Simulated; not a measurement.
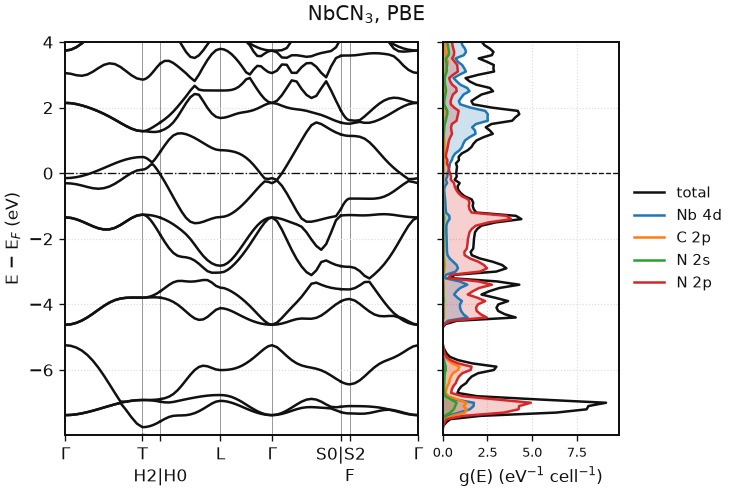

Band structure and density of states. Energies are counted from the Fermi level. The partial curves are projected on Löwdin-orthogonalised atomic shells.

Which Bravais lattice do the labels of the path belong to?

Answer. A rhombohedral lattice: the path Γ–T–H2|H0–L–Γ–S0|S2–F–Γ runs through the special points of its Brillouin zone.

System: NbCN₃, space group R3m (No. 160), 5 atoms in the cell.

```cif
data_structure
_symmetry_space_group_name_H-M 'R3m:H'
_symmetry_Int_Tables_number 160
_cell_length_a 5.1420
_cell_length_b 5.1420
_cell_length_c 7.7940
_cell_angle_alpha 90.000
_cell_angle_beta 90.000
_cell_angle_gamma 120.000
_cell_volume 178.46
loop_
_atom_site_label
_atom_site_type_symbol
_atom_site_symmetry_multiplicity
_atom_site_Wyckoff_symbol
_atom_site_fract_x
_atom_site_fract_y
_atom_site_fract_z
_atom_site_occupancy
Nb1 Nb 3 a 0.33333 0.66667 0.10388 1
C1 C 3 a 0.33333 0.66667 0.64941 1
N1 N 9 b 0.14991 0.85009 0.98238 1
```

DFT PBE, scalar-relativistic, plane waves, PAW, no spin polarisation, 12×12×12 k mesh, 420 eV cutoff.

Metal, semiconductor or insulator?

Answer. A metal: 2 bands cross the Fermi level along this path.

Which levels at T lie nearest to the Fermi level?

Answer. At T the nearest levels lie 1.26 eV below and 0.11 eV above the Fermi level.

Where is the tallest peak in the window, and which states make it?

Answer. The tallest peak in the window is at −7.0 eV; by projected weight it is N 2p (55 %), Nb 4d (20 %) and C 2p (15 %).

The structure is an invented one, so it need not be a known or stable phase.

Timing: the PBE single point behind this (5 atoms in its input) took 2.4 min on one thread of Arm Neoverse V2, with a peak memory of 0.59 GiB. Launch command: `dft run input.yaml --threads 1 --pin off --max-ram 2560MiB --backend cpu --events-out ev --progress --plain --runs-dir out`. The host was shared, so the time is rough. The program was a development build.
